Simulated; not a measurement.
**Single-point calculation, with input and output: MnMoN2**

MnMoN2 (8 atoms in the cell), computed with DFT PBE, scalar-relativistic, plane waves, PAW, spin-polarised.

The structure derives from a Materials Project entry. Figures and captions count atoms from 1; the log counts them from 0 in places.

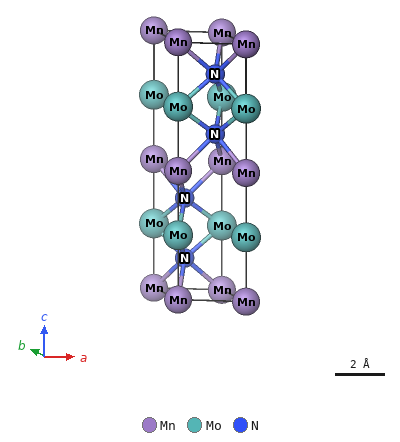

Fig. 1: The input geometry (ball-and-stick view of the cell of the calculation, seen slightly off an axis).

**Summary**

```tsv
quantity	value
outcome	converged
space group (tolerance 0.01 Å)	P6₃/mmc (194)
electrons treated	78
free energy	−19248.1821 eV
Fermi energy	18.669 eV
gap on the k-point mesh	none (metallic)
net moment of the cell	6.18 μB
integrated absolute moment	6.46 μB
pressure	2.49 GPa
largest force (length of the vector)	1.453 eV/Å
hardware	2 threads of Arm Neoverse N1, 98 GiB of memory available, shared host
wall time	92 s (CPU time 3 min)
peak memory	0.64 GiB
```

**Remarks**

The electronic state found may not be the lowest one. Warnings of the run: another magnetic order may lie lower.

**Input**
```yaml
crystal:
  lattice:
    - [2.8652498688, 0.0, 0.0]
    - [-1.4326249344, 2.4813791746, 0.0]
    - [0.0, 0.0, 10.8860466896]
  atoms:
    - { symbol: Mn, position: [0.0, 0.0, 0.0], spin: 3.07 }
    - { symbol: Mn, position: [0.0, 0.0, 0.5], spin: 3.07 }
    - { symbol: Mo, position: [0.0, 0.0, 0.75], spin: 0.06 }
    - { symbol: Mo, position: [0.0, 0.0, 0.25], spin: 0.06 }
    - { symbol: "N", position: [0.66666667, 0.33333333, 0.86657287], spin: 0.01 }
    - { symbol: "N", position: [0.33333333, 0.66666667, 0.36657287], spin: 0.01 }
    - { symbol: "N", position: [0.66666667, 0.33333333, 0.63342713], spin: 0.01 }
    - { symbol: "N", position: [0.33333333, 0.66666667, 0.13342713], spin: 0.01 }
magnetization:
  spin_polarized: true
basis:
  ecutwfc: 420
  fft_grid_basis: typed
kpoints:
  mp_grid: { grid: [12, 12, 4] }
hamiltonian:
  xc: pbe
  pseudopotentials: { kind: paw }
scf:
  occupations: { method: gaussian, width: 0.05 }
output:
  forces: true
  stress: true
  eigenvalues: true
  bader: true
  write_density: true
  volumetric_format: npy
  populations: true
  elf: true
```

Run as:
```bash
dft run input.yaml --threads 2 --pin off --max-ram 4096MiB --backend cpu --events-out ev --progress --plain --runs-dir out
```

**Output**
```
Engine: dft, aarch64-unknown-linux-gnu
Pseudopotentials: kind: paw
Pseudopotential: Mn, paw, valence charge 15, recommended cutoff 420 eV (normal), Mn.paw
Pseudopotential: Mo, paw, valence charge 14, recommended cutoff 420 eV (normal), Mo.paw
Pseudopotential: N, paw, valence charge 5, recommended cutoff 420 eV (normal), N.paw
Functional definition: PBE
  parameter kappa = 0.804
  parameter beta = 0.06672455060314922
  exchange = pbe_x(kappa = kappa, mu = beta*pi^2/3)
  correlation = pbe_c(beta = beta)
Crystal: 8 atoms, lattice volume = 77.397 Å³
Basis set: ecut = 420 eV, 1501 PW (Γ), exchange–correlation on 40×40×150 points (8 copies of the dense FFT grid, shifted against one another)
Bands: 51, of which v1, the nominal top of the filled ones, is band 39 counted from 1 (38 counted from 0)
Symmetry: 24 space group operations
Space group: P63/mmc (ITA 194), of the structure as read, at distance tolerance 4.3e-5 Å
Magnetic group: BNS 194.263 (UNI 1493), of the structure as read, at distance tolerance 4.3e-5 Å
k-points: 57 of 576
Non-local potential: Mn, projectors of the file, l = 0: 3, l = 1: 2, l = 2: 3, l = 3: 1
Non-local potential: Mo, projectors of the file, l = 0: 3, l = 1: 2, l = 2: 2, l = 3: 1
Non-local potential: N, projectors of the file, l = 0: 2, l = 1: 2, l = 2: 1
PAW form: soft (Blöchl's): semilocal exchange-correlation on the pseudo side does not see the compensation charge
PAW one-centre angular grid: Mn, 590 points (default); XC on 64 Gauss nodes
PAW one-centre angular grid: Mo, 590 points (default); XC on 64 Gauss nodes
PAW one-centre angular grid: N, 110 points (default); XC on 64 Gauss nodes
Initial density: superposition of atomic densities (chi_scale 0.1, normalization cell, long waves kept (reshape's long-wave potential 0.48 eV rms))
Starting moments: Σ|m| = 6.3 μB on 8 of 8 sites
Initial wavefunctions: pseudopotential atomic-orbital guess
Functional: x = pbe(κ = 0.804, μ = 0.2195149727645171), c = pbe(β = 0.06672455060314922)
SCF iter   1: F=—  HF=-19238.374720 eV  |F-HF|=—  |Δ(HF+E_count)|=         —  Δρ=1.56e-1 (↑1.24e-1 ↓1.56e-1)  dr2=1.21e2  dr2_m=4.03e-1  M=4.499 μB ∫|m|=4.952 μB  β_m=0.30  ethr=3.10e-3  ⟨swp⟩=6.0  Hψ=19988  notcnv=0  defer=23
Mixer restart at iter 1: flushing history
preconditioner: auto → Kerker (q_TF=auto, 2.732 Å⁻¹)  [metal: Δε(μ)=0.021 eV  Ē_g=8.937 eV  σ=0.050 eV  W_gap=0.23  n_scr=26 (ndim 8)  ℏωp=28.6 eV  f_vac=0.000  D(μ)=3.70/eV (n_scr^D=40)]
spin=Collinear: Kerker preconditioning applied to the charge; magnetization (m = ρ↑ − ρ↓) channel mixes plain (no charge-response kernel on spin).
SCF iter   2: F=—  HF=-19244.142434 eV  |F-HF|=—  |Δ(HF+E_count)|=    5.77e0  Δρ=7.80e-2 (↑5.79e-2 ↓7.80e-2)  dr2=4.49e1  dr2_m=2.37e-1  M=4.656 μB ∫|m|=5.024 μB  β_m=0.42  ethr=3.10e-3  ⟨swp⟩=3.1  Hψ=12819  notcnv=0  defer=640
SCF iter   3: F=—  HF=-19248.175808 eV  |F-HF|=—  |Δ(HF+E_count)|=    4.03e0  Δρ=2.92e-2 (↑2.85e-2 ↓2.92e-2)  dr2=1.13e1  dr2_m=6.62e-3  M=5.123 μB ∫|m|=5.373 μB  β_m=0.54  ethr=3.10e-3  ⟨swp⟩=3.4  Hψ=11974  notcnv=0  defer=533
SCF iter   4: F=—  HF=-19246.537229 eV  |F-HF|=—  |Δ(HF+E_count)|=    1.64e0  Δρ=3.26e-2 (↑1.67e-2 ↓3.26e-2)  dr2=1.21e0  dr2_m=1.22e-1  M=5.741 μB ∫|m|=5.960 μB  β_m=0.77  ethr=3.10e-3  ⟨swp⟩=3.8  Hψ=11678  notcnv=0  defer=388
SCF iter   5: F=—  HF=-19248.147231 eV  |F-HF|=—  |Δ(HF+E_count)|=    1.61e0  Δρ=1.82e-2 (↑1.82e-2 ↓1.28e-2)  dr2=4.25e-2  dr2_m=1.59e-1  M=6.115 μB ∫|m|=6.367 μB  β_m=0.69  ethr=1.56e-3  ⟨swp⟩=3.3  Hψ=12151  notcnv=0  defer=424
SCF iter   6: F=—  HF=-19248.148658 eV  |F-HF|=—  |Δ(HF+E_count)|=   1.43e-3  Δρ=1.40e-2 (↑1.40e-2 ↓5.05e-3)  dr2=6.06e-2  dr2_m=5.76e-2  M=6.177 μB ∫|m|=6.439 μB  β_m=0.85  ethr=5.44e-5  ⟨swp⟩=2.5  Hψ=10128  notcnv=0  defer=402
SCF iter   7: F=—  HF=-19248.181820 eV  |F-HF|=—  |Δ(HF+E_count)|=   3.32e-2  Δρ=1.27e-3 (↑4.65e-4 ↓1.27e-3)  dr2=2.19e-3  dr2_m=2.25e-4  M=6.186 μB ∫|m|=6.456 μB  β_m=0.89  ethr=5.44e-5  ⟨swp⟩=2.7  Hψ=10596  notcnv=0  defer=402
SCF iter   8: F=—  HF=-19248.182043 eV  |F-HF|=—  |Δ(HF+E_count)|=   2.23e-4  Δρ=3.06e-4 (↑1.81e-4 ↓3.06e-4)  dr2=8.92e-5  dr2_m=2.95e-5  M=6.181 μB ∫|m|=6.450 μB  β_m=0.94  ethr=2.81e-6  ⟨swp⟩=2.1  Hψ=7182  notcnv=0  defer=396
SCF iter   9: F=—  HF=-19248.182056 eV  |F-HF|=—  |Δ(HF+E_count)|=   1.26e-5  Δρ=5.72e-5 (↑5.24e-5 ↓5.72e-5)  dr2=1.05e-5  dr2_m=2.80e-8  M=6.179 μB ∫|m|=6.448 μB  β_m=0.97  ethr=1.14e-7  ⟨swp⟩=2.0  Hψ=7920  notcnv=0  defer=396
SCF iter  10: F=—  HF=-19248.182057 eV  |F-HF|=—  |Δ(HF+E_count)|=   1.20e-6  Δρ=8.58e-5 (↑8.58e-5 ↓1.43e-5)  dr2=5.81e-6  dr2_m=1.23e-6  M=6.180 μB ∫|m|=6.448 μB  β_m=0.87  ethr=1.35e-8  ⟨swp⟩=2.0  Hψ=10258  notcnv=0  defer=396
SCF iter  11: F=—  HF=-19248.182056 eV  |F-HF|=—  |Δ(HF+E_count)|=   1.00e-6  Δρ=2.63e-5 (↑2.63e-5 ↓5.26e-6)  dr2=5.03e-7  dr2_m=1.19e-7  M=6.180 μB ∫|m|=6.448 μB  β_m=0.94  ethr=7.45e-9  ⟨swp⟩=2.0  Hψ=6445  notcnv=0  defer=396
SCF iter  12: F=—  HF=-19248.182056 eV  |F-HF|=—  |Δ(HF+E_count)|=   2.88e-9  Δρ=6.89e-6 (↑6.89e-6 ↓3.11e-6)  dr2=2.83e-8  dr2_m=1.34e-8  M=6.179 μB ∫|m|=6.448 μB  β_m=0.97  ethr=6.45e-10  ⟨swp⟩=2.3  Hψ=7795  notcnv=0  defer=396
SCF iter  13: F=-19248.182056 eV  HF=-19248.182056 eV  |F-HF|=1.29e-8  |Δ(HF+E_count)|=   4.24e-9  Δρ=2.24e-6 (↑2.24e-6 ↓1.33e-6)  dr2=1.37e-8  dr2_m=2.01e-10  M=6.179 μB ∫|m|=6.448 μB  ethr=3.62e-11  ⟨swp⟩=8.9  Hψ=23677  notcnv=0
SCF 1 converged in 13 iterations: F = -19248.182056 eV  dr2 = 1.37e-8
  greatest PAW one-centre occupation: 1.002 electrons in one spin orbital (limit 2), on the Mn atom at site 0 (counted from 0), in its partial waves of l = 1
```

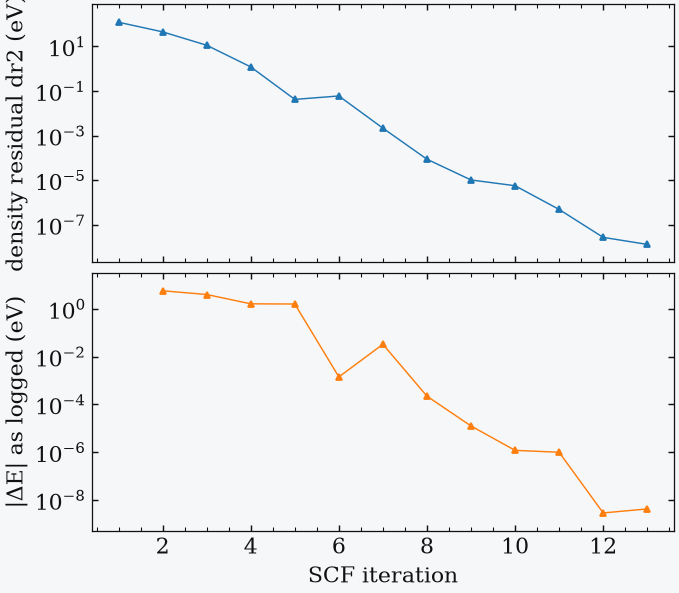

Fig. 2: Convergence of the self-consistent field: density residual dr2 and size of the energy change against the SCF iteration. The residual falls almost steadily, with no more than small rises.

```
WARN: an SCF from ferrimagnetic starting moments (-3.07, 3.07, 0.06, 0.06, 0.01, 0.01, 0.01, 0.01 Bohr magnetons, atom by atom) was not made, by what the run has read of turns of its moments that order reads lower: the deck asks for what bars it, or types moments that do (magnetization.spin_polarized, in the input reference, names some of the keys), or the run goes by scf.lower_state_search: light, the default, which as a rule tries one only behind a close that has lost an order of both signs, or on which an open d or half-filled 4f shell of a PAW file has lost a moment that was set nearer to Hund's than to what is left; or, under a Hubbard U, one that names an f shell that the input leaves bare beside given moments, or a larger moment for a shell of low spin that is given one. standard, with a start from the atoms, tries one behind each close (in a relaxation, ahead of its steps or at their end). To set out from that order, type those moments (crystal.atoms[].spin; where shells were raised to Hund's moment, beside crystal.symmetry.detect: false) under scf.lower_state_search: light. The bands of the close that named these starting moments, or of the one ahead of a search that led to it (under cold or Methfessel-Paxton smearing those of the Gaussian ahead of it) read a cost of -35.29 meV for the turn to them, carried on from a small turn (-35.29 by the pairs of d shells alone)
SCF converged after 13 iterations
Magnetization: 6.1795 μB (42.0897 up, 35.9103 down)
Absolute magnetization: 6.4566 μB (∫|ρ↑−ρ↓|, with the PAW one-centre terms)
Spin contamination: 0.2056 ħ² per cell (⟨S²⟩ above its minimum at these occupations)
Per-site moments (μB) at R_I (Å): [(2.77270090792727, 0.9080895891597784), (2.7727009079272693, 0.9080895891597783), (0.0479413926065205, 0.8600361082286989), (0.04794139260652023, 0.8600361082286988), (0.003077963819764546, 0.8600361082286989), (0.003077963819764097, 0.8600361082286988), (0.0030779638197642152, 0.8600361082286991), (0.003077963819763995, 0.8600361082286988)]
Free energy (F): -19248.182056 eV
Harris-Foulkes:  -19248.182056 eV  (|F-HF|=1.29e-8)
Internal energy: -19248.177752 eV  (E = F + TS)
E sigma→0 (E₀):  -19248.179904 eV
Entropy (-TS):   -0.004304 eV (-0.538 meV/atom)
Fermi energy:    18.669497 eV
--- Per-component energies (eV) ---
  E_band       = -415.630816
  E_kinetic    = 2017.764716
  E_local      = -5744.981248  (includes V_loc(G=0)·N_el)
  E_nonlocal   = 958.304157
  E_hartree    = 2189.601762
  E_xc         = -835.451122
  E_vxc        = -1056.042908  (∫ρ·V_xc dr)
  E_paw        = -9516.696597  (= ΣΔE_a)
  E_vpaw       = -969.873810  (= ΣTr[D̂ρ^β])
  E_aug_tail   = 0.000534  (compensation charges beyond the density's cutoff)
  E_ewald      = -8316.719954
  E_smearing   = -0.004304  (= −TS)
  E_closure    = 0.000000  (closes the sum)
  Σ components = -19248.182056   (vs F -19248.182056, Δ=0.00e0)
--- Forces (eV/Å), atoms counted from 1 ---
  atom   1  Mn     0.00000000    -0.00000000     0.00000000
  atom   2  Mn     0.00000000     0.00000000    -0.00000000
  atom   3  Mo    -0.00000000     0.00000000     0.00000000
  atom   4  Mo    -0.00000000    -0.00000000     0.00000000
  atom   5  N      0.00000000     0.00000000     1.45349264
  atom   6  N     -0.00000000    -0.00000000     1.45349264
  atom   7  N     -0.00000000     0.00000000    -1.45349264
  atom   8  N     -0.00000000    -0.00000000    -1.45349264
  max |Σ_I F_I| component: 1.85e-16 eV/Å
--- Stress (GPa, compression-positive) ---
        2.071476       0.000000       0.000000
        0.000000       2.071476       0.000000
        0.000000       0.000000       3.329069
  P = ⅓ Tr σ = 2.4907 GPa (24.907 kbar)
--- Band table (eV; the first three rows and the last of 114) ---
  k-point 0 ↑: bands = ["-62.2776", "-62.2776", "-43.7438", "-43.7435", "-31.0977", "-31.0954", "-30.9524", "-30.9524", "-30.9524", "-30.9524", "-18.0336", "-18.0238", "-17.3616", "-17.3616", "-17.3616", "-17.3616", "1.0300", "1.5336", "2.5986", "3.3950", "9.4855", "11.0122", "12.5975", "13.1886", "13.1886", "13.5886", "13.5886", "13.9820", "13.9820", "14.1883", "14.9710", "14.9710", "15.9846", "16.2727", "16.2727", "16.3230", "16.3230", "16.3566", "16.7806", "16.7806", "17.8349", "17.8349", "18.4009", "19.0890", "20.5583", "20.5583", "20.8115", "20.8115", "21.1563", "21.1563", "21.4728"]
  k-point 1 ↑: bands = ["-62.2776", "-62.2776", "-43.7437", "-43.7436", "-31.0974", "-31.0957", "-30.9524", "-30.9524", "-30.9524", "-30.9524", "-18.0322", "-18.0253", "-17.3617", "-17.3617", "-17.3616", "-17.3616", "1.0834", "1.4260", "2.7453", "3.2943", "9.6495", "10.6661", "12.9639", "13.2227", "13.2227", "13.4748", "13.4748", "14.0330", "14.1560", "14.1560", "14.8078", "14.8078", "15.9937", "16.2578", "16.3291", "16.3291", "16.3344", "16.3344", "16.9112", "16.9112", "17.6636", "17.6636", "18.5422", "19.0253", "20.6611", "20.6611", "20.8215", "20.8215", "21.1598", "21.1598", "21.3962"]
  k-point 2 ↑: bands = ["-62.2776", "-62.2776", "-43.7437", "-43.7437", "-31.0966", "-31.0966", "-30.9524", "-30.9524", "-30.9524", "-30.9524", "-18.0288", "-18.0288", "-17.3616", "-17.3616", "-17.3616", "-17.3616", "1.2317", "1.2317", "3.0387", "3.0387", "10.0910", "10.0910", "13.3227", "13.3227", "13.3227", "13.3227", "13.5783", "13.5783", "14.4788", "14.4788", "14.4788", "14.4788", "16.0839", "16.0839", "16.3531", "16.3531", "16.3531", "16.3531", "17.2757", "17.2757", "17.2757", "17.2757", "18.8202", "18.8202", "20.8033", "20.8033", "20.8033", "20.8033", "21.2349", "21.2349", "21.2349"]
  k-point 56 ↓: bands = ["-58.9923", "-58.9923", "-43.5349", "-43.5349", "-27.9768", "-27.9768", "-27.8102", "-27.8102", "-27.8102", "-27.8102", "-18.0740", "-18.0740", "-17.9407", "-17.9407", "-17.7601", "-17.7601", "3.1820", "3.1820", "3.4542", "3.4542", "10.5907", "10.5907", "12.0440", "12.0440", "12.2525", "12.2525", "12.6061", "12.6061", "13.7048", "13.7048", "14.2735", "14.2735", "16.9642", "16.9642", "18.7583", "18.7583", "19.0587", "19.0587", "19.7523", "19.7523", "20.3499", "20.3499", "20.5864", "20.5864", "21.0923", "21.0923", "22.6812", "22.6812", "23.3058", "23.3058", "23.7740"]
--- Löwdin populations: 8 sites ---
  site symbol       q [e]    m [muB]
     0     Mn     14.1470     3.0166
     1     Mn     14.1470     3.0166
     2     Mo     13.2104     0.0743
     3     Mo     13.2104     0.0743
     4      N      5.7245     0.0010
     5      N      5.7245     0.0010
     6      N      5.7245     0.0010
     7      N      5.7245     0.0010
  spilling = 0.004962 (of n_electrons = 78.000000)
--- Bader charges: 8 sites ---
  site symbol  charge [e]  shift [e]    m [muB]
     0     Mn      1.1324     0.0001     2.9683
     1     Mn      1.1324     0.0001     2.9683
     2     Mo      1.6086     0.0013     0.0660
     3     Mo      1.6086     0.0013     0.0660
     4      N     -1.3705     0.0006     0.0277
     5      N     -1.3705     0.0006     0.0277
     6      N     -1.3705     0.0006     0.0277
     7      N     -1.3705     0.0006     0.0277
  estimated error of the sums over rays = 7.4e-4 e
```

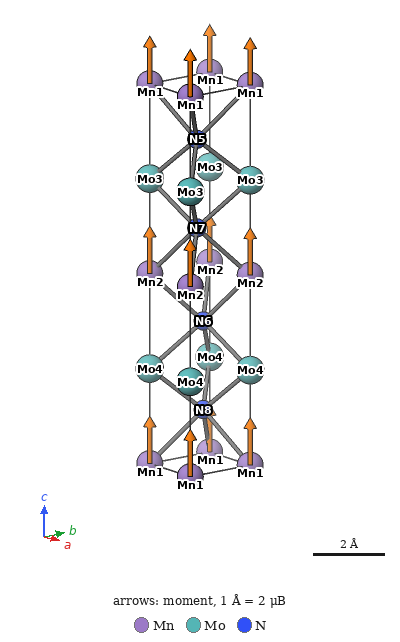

Fig. 3: Magnetic moments of the sites as orange arrows (ball-and-stick view of the cell of the calculation, seen slightly off an axis; atoms are numbered from 1 in the order of the input); small moments hardly show. The run is collinear, so the axis drawn is arbitrary. Site moments: Mn1, Mn2 (2.77 μB). They are counted near the atoms and needn't add up to the moment of the cell.

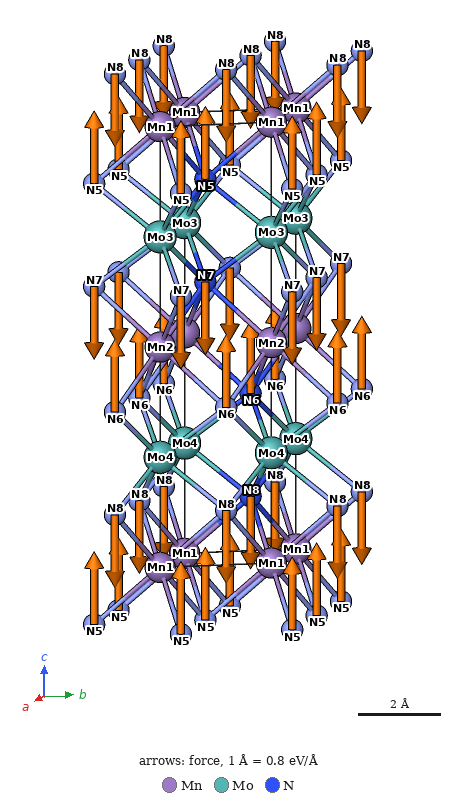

Fig. 4: Forces on the atoms as orange arrows (ball-and-stick view of the cell of the calculation, seen slightly off an axis; neighbours outside the cell are drawn fainter; atoms are numbered from 1 in the order of the input). The largest act on all 4 N atoms (1.45 eV/Å). The geometry is not a stationary point of this energy.

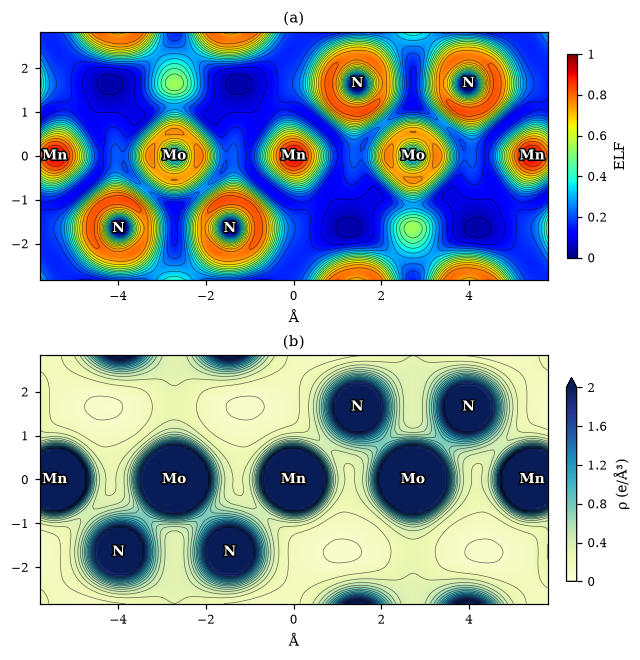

Fig. 5: (a) ELF; (b) valence electron density on the (110) plane of the conventional cell. Mo–N (2.08 Å): ρ at the midpoint is about 0.78 e/Å³; the ELF is about 0.25 at the midpoint; a polar contact without a shared pair, in a metal. Mn–N (2.20 Å): ρ is about 0.42 e/Å³ halfway; the ELF is about 0.20 at the midpoint (a polar contact without a shared pair, in a metal). Away from the nuclei the density in this plane falls to 0.08 e/Å³ at its lowest. The ELF has a maximum of about 0.55 in the space between the atoms. The strong features right at Mn and Mo lie inside the PAW spheres (semicore, d or f shells) and say nothing about bonding. The fields are those of the smooth PAW valence density.

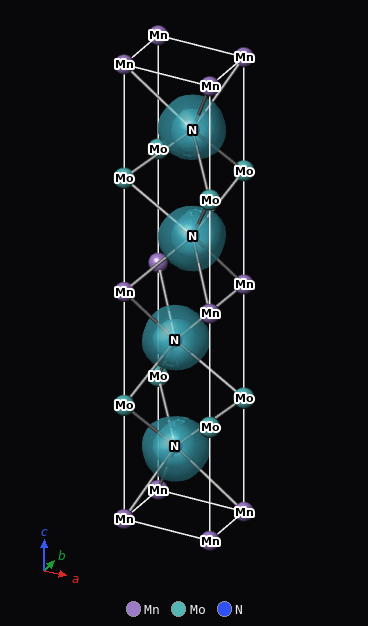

Fig. 6: Isosurface of the electron localisation function at 0.75 (cyan), seen slightly off an axis. Core shells and regions of very low density are left out. Sticks mark near contacts. The outline is the cell set on symmetry axes. Along the contacts the grid gives the following. Mo–N (2.08 Å): the ELF is about 0.25 at the midpoint (no shared pair; the contact is polar). Mn–N (2.20 Å): the ELF is about 0.20 at the midpoint (a polar contact without a shared pair, in a metal).
